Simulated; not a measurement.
# H_N (+2) in a 120-atom cell of Be3N2 (P6_3/mmc), part 2 of 2

Aim: the structure, spin and electronic states of H_N in Be3N2 (P6_3/mmc) with charge +2. The model is a cell of 120 host atoms with 1 N taken out and 1 H put in.

Plane-wave PAW DFT, PBEsol and r2SCAN; relaxation and single points of a defect supercell at fixed charge in a uniform background.

So far: Set-up; Relaxing the atoms, PBEsol.

## 2. Relaxing the atoms, PBEsol (continued)

Level of this step: plane-wave PAW DFT, PBEsol; relaxation of all atoms of a defect supercell at fixed charge in a uniform background.

Step by step:

| step | energy less that of the first step (eV) | largest force component (eV/Å) |
| --- | --- | --- |
| 1 | 0.0000 | 2.9216 |
| 2 | -3.6594 | 1.7647 |
| 3 | -5.0170 | 0.3207 |
| 4 | -5.0402 | 0.0659 |
| 5 | -5.0422 | 0.0278 |
| 6 | -5.0429 | 0.0195 |

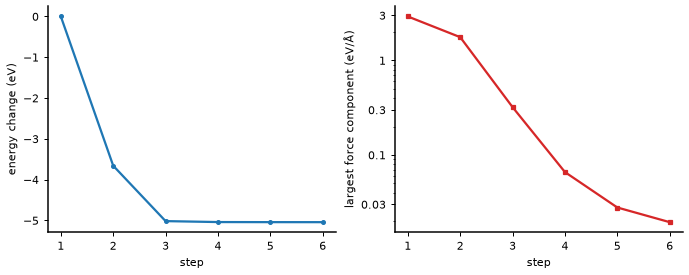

Energy and largest force along the relaxation.

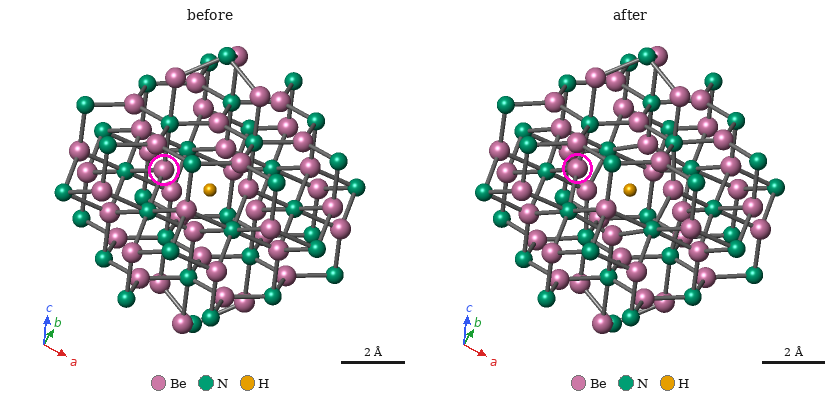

Before and after: the atoms that start within 5 Å of the centre. Be6, which moves most, is ringed if it is among them.

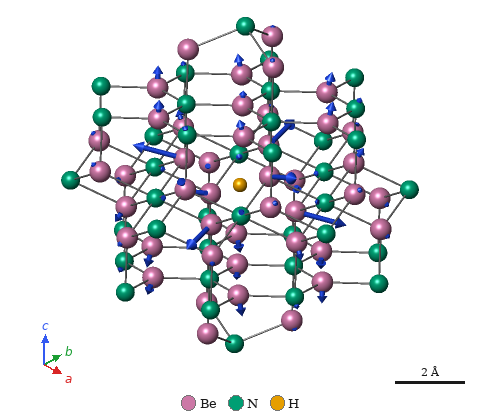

Displacements in the relaxation from the typed sites near the centre, exaggerated, the mean shift taken out; the longest in the cell stands for 0.23 Å.

The atoms that moved most (Å, from the sites as typed, ahead of the random displacement, the mean shift of all atoms taken out):

| atom | dx | dy | dz | length |
| --- | --- | --- | --- | --- |
| Be6 | 0.000 | -0.226 | 0.057 | 0.233 |
| Be101 | 0.000 | 0.224 | -0.058 | 0.231 |
| Be42 | -0.194 | -0.112 | -0.057 | 0.231 |
| Be94 | -0.192 | 0.113 | 0.058 | 0.230 |
| Be95 | 0.189 | 0.113 | 0.055 | 0.227 |
| Be70 | 0.190 | -0.107 | -0.053 | 0.224 |
| Be108 | -0.007 | 0.014 | 0.074 | 0.075 |
| Be107 | 0.007 | 0.014 | 0.073 | 0.075 |

The largest force component ends at 0.0195 eV/Å, within the tolerance of 0.02 eV/Å. The energy fell by 5.04 eV, counted from the randomly displaced start.

Neighbours of H112 at the end:

| atom | distance (Å) |
| --- | --- |
| Be70 | 2.021 |
| Be95 | 2.022 |
| Be101 | 2.033 |
| Be6 | 2.035 |
| Be94 | 2.037 |
| Be42 | 2.040 |
| Be106 | 2.462 |
| Be103 | 2.469 |

## 3. Levels and charges at this geometry

The relaxed structure is kept and the sampling changed to a 2×2×2 shifted mesh. This run also reports how far each state near the gap is spread.

The sampling is now a 2×2×2 shifted mesh.

qp2.point/input.yaml reads:

```yaml
crystal:
  checkpoint: "../qp2.relax.run"
  host: checkpoint
total_charge: 2
basis:
  ecutwfc: 420
  xc_grid: 2
hamiltonian:
  xc: pbesol
kpoints:
  mp_grid: { grid: [2, 2, 2], shift: [0.5, 0.5, 0.5] }
scf:
  occupations: { method: fermi_dirac, width: 0.01 }
  max_iter: 100
output:
  forces: true
  eigenvalues: true
  charged_corrections:
    epsilon: [4.54, 4.54, 5.47]
    static_epsilon: [11.71, 11.71, 32.82]
    defect_position: [0.5, 0.5, 0.5]
  eigenstates: { localisation: true }
  populations: true
checkpoint:
  read: "../qp2.relax.run"
  write: "../qp2.point.run"
  compress: false
  write_wavefunctions: false
  write_every: 100000
```

The run is started by

```
$ dft run input.yaml --threads 4 --pin off --max-ram 7536MiB --backend cpu --events-out ev --progress --plain --runs-dir out
```

Numbers of over 12 decimals in the logs are rounded to 6 here.

The program printed:

```text
[...]
crystal.checkpoint: the structure is that of <dir>, a `relax` run, at its step 6: its result, under pbesol at a charge of 2 e; 120 atoms read, 0 with a starting moment; crystal.structure_sha256 for this input is
[...]
Crystal: 120 atoms, lattice volume = 812.349 Å³
Basis set: ecut = 420 eV, 15933 PW (Γ), exchange–correlation on 144×144×144 points (8 copies of the dense FFT grid, shifted against one another)
Bands: 309, of which v1, the nominal top of the filled ones, is band 189 counted from 1 (188 counted from 0)
Symmetry: 1 space group operations
[...]
k-points: 4 of 8 (time reversal used)
[...]
iter 1 solved again at ethr=2.06e-7 eV; its pass at ethr=3.10e-3 eV (dr2=7.79e-4 eV) is discarded
[...]
SCF iter   6: F=-24458.881531 eV  HF=-24458.881531 eV  |F-HF|=2.44e-9  |Δ(HF+E_count)|=   1.11e-8  Δρ=5.66e-7  dr2=3.31e-9  ethr=1.07e-11  ⟨swp⟩=17.0  Hψ=6775  notcnv=0
SCF 1 converged in 6 iterations: F = -24458.881531 eV  dr2 = 3.31e-9
[...]
SCF converged after 6 iterations
Free energy (F): -24458.881531 eV
[...]
Internal energy: -24458.881531 eV  (E = F + TS)
E sigma→0 (E₀):  -24458.881531 eV
Fermi energy:    9.515974 eV
[...]
--- Forces (eV/Å), atoms counted from 1 ---
  atom   1  Be     0.00576121    -0.00135336     0.00120154
  atom   2  Be    -0.00376379    -0.00733960    -0.00076089
  [... 3 atoms left out ...]
  atom   6  Be     0.00064091     0.01399789    -0.01487093
  [... 35 atoms left out ...]
  atom  42  Be     0.00155233     0.00023514    -0.00156248
  [... 11 atoms left out ...]
  atom  54  N     -0.00808052    -0.00281774     0.00306183
  [... 15 atoms left out ...]
  atom  70  Be    -0.00311605    -0.00157522     0.00179330
  [... 23 atoms left out ...]
  atom  94  Be     0.00286679    -0.00223810     0.00105711
  atom  95  Be    -0.00664510    -0.00583263    -0.00188314
  [... 5 atoms left out ...]
  atom 101  Be     0.00178625    -0.01055260     0.01630321
  [... 1 atom left out ...]
  atom 103  Be    -0.00220931     0.00539625    -0.00793301
  [... 2 atoms left out ...]
  atom 106  Be     0.00005424    -0.00574278     0.00788093
  [... 5 atoms left out ...]
  atom 112  H     -0.00013063     0.00035282    -0.00456715
  [... 8 atoms left out ...]
  max |Σ_I F_I| component: 3.96e-6 eV/Å
[...]
F Makov-Payne    = n/a  (the rows are of the electrons' constant alone; dft place-levels tells what screens the charge)
[...]
--- Band table (eV) ---
[...]
[... further k-points left out ...]
--- Löwdin populations: 120 sites ---
  site symbol       q [e]
     0     Be      0.5186
     1     Be      0.5182
  [... 3 atoms left out ...]
     5     Be      0.5282
  [... 35 atoms left out ...]
    41     Be      0.5278
  [... 11 atoms left out ...]
    53      N      6.7819
  [... 15 atoms left out ...]
    69     Be      0.5281
  [... 23 atoms left out ...]
    93     Be      0.5279
    94     Be      0.5280
  [... 5 atoms left out ...]
   100     Be      0.5282
  [... 1 atom left out ...]
   102     Be      0.5244
  [... 2 atoms left out ...]
   105     Be      0.5244
  [... 5 atoms left out ...]
   111      H      1.5678
  [... 8 atoms left out ...]
  spilling = 0.048880 (of n_electrons = 378.000000)
```

It took 1.8 min on 4 threads of Arm Neoverse V2, shared host; peak memory 4.6 GiB.

Reading the cycles: dr2 is the Hartree energy of the density residual (eV), the measure of convergence; HF is the Harris–Foulkes estimate of the energy, which meets the free energy F at convergence.

Under PBEsol at a 2×2×2 shifted mesh the largest force component on this structure is 0.08 eV/Å.

From eigenstates.tsv, first k-point; energies on the run's zero. The participation number counts the atoms that a state is spread over, of 120; bands count from 0.

| spin | band | energy (eV) | occupation | participation | largest share on | share |
| --- | --- | --- | --- | --- | --- | --- |
| both | 183 | 7.098 | 2.00 | 58.7 | N49 | 0.03 |
| both | 184 | 7.176 | 2.00 | 48.3 | N120 | 0.04 |
| both | 185 | 7.218 | 2.00 | 63.2 | N88 | 0.03 |
| both | 186 | 7.264 | 2.00 | 59.1 | N120 | 0.03 |
| both | 187 | 7.286 | 2.00 | 53.7 | N88 | 0.03 |
| both | 188 | 7.555 | 2.00 | 58.9 | N120 | 0.03 |
| both | 189 | 11.393 | 0.00 | 23.0 | H112 | 0.12 |
| both | 190 | 11.589 | 0.00 | 16.2 | H112 | 0.15 |
| both | 191 | 11.761 | 0.00 | 22.2 | H112 | 0.13 |
| both | 192 | 12.221 | 0.00 | 107.7 | Be11 | 0.01 |
| both | 193 | 12.249 | 0.00 | 84.8 | Be15 | 0.02 |

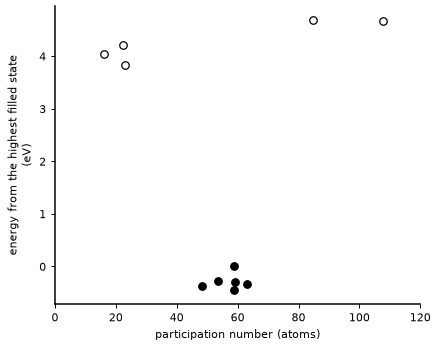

States next to the filling edge at the first k-point: energy against spread. Filled marks are occupied, open marks empty.

Under PBEsol at the first k-point of a 2×2×2 shifted mesh, the highest filled state is spread over 59 of 120 atoms, and the lowest empty one, 3.84 eV above it, is spread over 23 of 120 atoms.

Valence electrons by atom (Löwdin), nearest atoms first, with the excess over far atoms of the same element, which can also hold differences between inequivalent host sites (the log counts sites from 0):

| atom | distance from the centre (Å) | electrons | excess |
| --- | --- | --- | --- |
| H112 | 0.01 | 1.568 | - |
| Be70 | 2.03 | 0.528 | 0.010 |
| Be42 | 2.03 | 0.528 | 0.010 |
| Be95 | 2.03 | 0.528 | 0.010 |
| Be94 | 2.03 | 0.528 | 0.010 |
| Be6 | 2.03 | 0.528 | 0.010 |
| Be101 | 2.03 | 0.528 | 0.010 |
| Be106 | 2.46 | 0.524 | 0.006 |

## 4. Single point, r2SCAN

r2SCAN on the same structure is run to see how far the result rests on the functional, though not on the errors that semilocal functionals share; the sampling changes too, to one point at (¼, ¼, ¼), so differences hold both changes. This run also reports how far each state near the gap is spread.

The sampling is now one point at (¼, ¼, ¼).

qp2.r2scan/input.yaml reads:

```yaml
crystal:
  checkpoint: "../qp2.relax.run"
  host: checkpoint
total_charge: 2
basis:
  ecutwfc: 500
  xc_grid: 2
hamiltonian:
  xc: r2scan
kpoints:
  mp_grid: { grid: [1, 1, 1], shift: [0.25, 0.25, 0.25] }
scf:
  occupations: { method: fermi_dirac, width: 0.01 }
  max_iter: 100
output:
  forces: true
  eigenvalues: true
  charged_corrections:
    epsilon: [4.54, 4.54, 5.47]
    static_epsilon: [11.71, 11.71, 32.82]
    defect_position: [0.5, 0.5, 0.5]
  eigenstates: { localisation: true }
  populations: true
  band_densities: [{ bands: [v1, v1] }, { bands: [c1, c1] }]
  write_density: true
  write_potential: true
  volumetric_format: npy
  elf: true
checkpoint:
  write: "../qp2.r2scan.run"
  compress: false
  write_wavefunctions: false
  write_every: 100000
```

The program printed:

```text
[...]
Crystal: 120 atoms, lattice volume = 812.349 Å³
Basis set: ecut = 500 eV, 20549 PW (Γ), exchange–correlation on 144×144×144 points (8 copies of the dense FFT grid, shifted against one another)
Bands: 309, of which v1, the nominal top of the filled ones, is band 189 counted from 1 (188 counted from 0)
Symmetry: 1 space group operations
[...]
k-points: 1
[...]
SCF iter   1: F=—  HF=-24972.995551 eV  |F-HF|=—  |Δ(HF+E_count)|=         —  Δρ=1.41e-2  dr2=2.05e0  dr2_τ=1.05e1  ethr=1.77e-3  ⟨swp⟩=7.0  Hψ=1755  notcnv=0  defer=89
[...]
SCF iter   8: F=-24980.007659 eV  HF=-24980.007659 eV  |F-HF|=1.92e-8  |Δ(HF+E_count)|=   2.03e-7  Δρ=3.60e-6  dr2=8.05e-8  dr2_τ=1.21e-8  ethr=2.65e-11  ⟨swp⟩=24.0  Hψ=3061  notcnv=0
SCF 1 converged in 8 iterations: F = -24980.007659 eV  dr2 = 8.05e-8
[...]
SCF converged after 8 iterations
Free energy (F): -24980.007659 eV
[...]
atom 112  H      0.00190428     0.00092177    -0.00529310
[...]
max |Σ_I F_I| component: 2.88e-3 eV/Å
[...]
--- Band table (eV) ---
[...]
--- Löwdin populations: 120 sites ---
  site symbol       q [e]
     0     Be      0.5026
     1     Be      0.5022
[...]
5     Be      0.5094
[...]
41     Be      0.5104
[...]
53      N      6.8364
[...]
69     Be      0.5107
[...]
93     Be      0.5105
    94     Be      0.5107
  [... 5 atoms left out ...]
   100     Be      0.5094
  [... 1 atom left out ...]
   102     Be      0.5060
  [... 2 atoms left out ...]
   105     Be      0.5060
  [... 5 atoms left out ...]
   111      H      1.6078
  [... 8 atoms left out ...]
  spilling = 0.045458 (of n_electrons = 378.000000)
--- Band densities, each state counted as filled ---
  window                                       electrons  max residual (eV)  cut levels
  bands: [v1, v1]                               2.000000             1.4e-9           0
  bands: [c1, c1]                               2.000000             3.2e-4           0
[key lines of the parts left out:]
Fermi energy:    9.677853 eV
```

It took 40 s on 4 threads; peak memory 2.1 GiB.

Under r2SCAN at one point at (¼, ¼, ¼) the largest force component on this structure is 0.07 eV/Å.

Under r2SCAN at one point at (¼, ¼, ¼), the highest filled state is spread over 60 of 120 atoms, and the lowest empty one, 4.53 eV above it, is spread over 20 of 120 atoms.

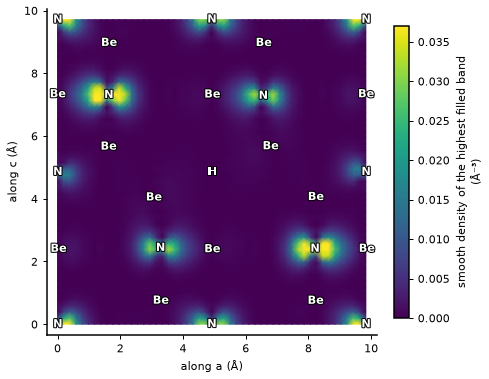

Smooth density of the highest filled band in the ac plane at fractional y = 0.500, through the centre, with atoms of Be and N and H within 0.45 Å of it.

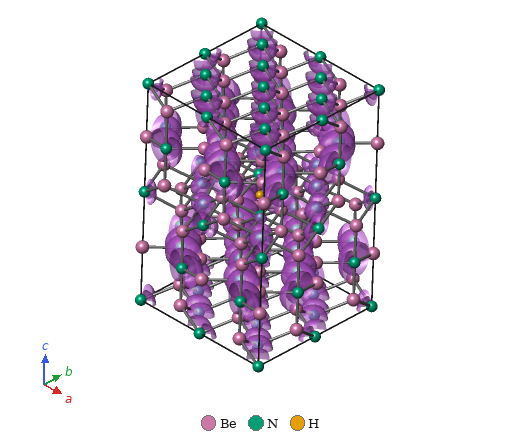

Surface of smooth density of the highest filled band = 0.0059 Å⁻³, which holds about 70 % of the integral of its size.

From the caveats of place-levels on the PBEsol run of this state at a 2×2×2 shifted mesh, each cut to its opening words:

- charge +2: it parts from the run at its places by a charge that spreads by about 2.5 Å along one vector (1.5 Å or more is wide), by its potential at epsilon [4.54, 4.54, [...]
- charge +2: its alignment with the host at atomic sites is doubtful: the mean over the far sites moves by +0.0528 eV from their farther parts to their nearer, more than [...]

## 5. What came out

| Quantity | Value |
| --- | --- |
| charge | +2 |
| total moment | none, the run has no spin polarisation |
| energy gained in the first finished relaxation of this state as set up | 5.04 eV, from the randomly displaced start |
| largest displacement from the ideal sites (PBEsol) | 0.23 Å |
| neighbours of H112 (PBEsol) | Be 2.02, Be 2.02, Be 2.03, Be 2.04, Be 2.04, Be 2.04 Å |
| move of H112 off its site | 0.01 Å |
| highest filled state at the first k-point (PBEsol, 2×2×2 shifted mesh) | spread over 59 of 120 atoms |
| lowest empty state at the first k-point (PBEsol, 2×2×2 shifted mesh) | 3.84 eV above it, spread over 23 of 120 atoms |
| highest filled state at the first k-point (r2SCAN, one point at (¼, ¼, ¼)) | spread over 60 of 120 atoms |
| lowest empty state at the first k-point (r2SCAN, one point at (¼, ¼, ¼)) | 4.53 eV above it, spread over 20 of 120 atoms |

At charge +2 the cell relaxes by 5.04 eV from its start (a figure that depends in part on that start) in its first finished relaxation; after the last one (PBEsol) atoms stand up to 0.23 Å from the ideal sites; at the first k-point (PBEsol, 2×2×2 shifted mesh) the highest filled state is spread over 59 of 120 atoms and the lowest empty one lies 3.84 eV above it. place-levels (PBEsol) holds charge +2 at 0 μB, and puts (+3/+2) at 0.00 eV (with band filling) and (+2/+1) at 2.56 eV (no change of the lowest state) above the valence top, with a gap of 3.25 eV. The energy fell by 5.043 eV from the randomly displaced start; against the sites as typed, Be6 ends farthest off, by 0.23 Å, once the mean shift is taken out. Against a neutral run at the same places, place-levels reads the difference in charge as wide (2.54 Å where it is widest against the cell, wide from 1.47 Å); the carrier so read can be that of either run. Keep in mind (PBEsol results): PBEsol makes the gap too small and tends to spread out bound carriers.

[Logs are printed without paths, hosts, clocks, repeated set-up lines and the standing remarks that a program may print on its own settings, such as how far it seeks lower states.]

[Hosts, paths, dates, database ids (printed as entryN), source tags and the programs' standing remarks are cut or masked in the printed files.]

[A defect's name tells the site on which it was built; relaxed atoms can leave that site.]

[For some hosts the program warned that the k-mesh of the response run may be too coarse for force constants and the static dielectric constant; such warnings are not shown here.]
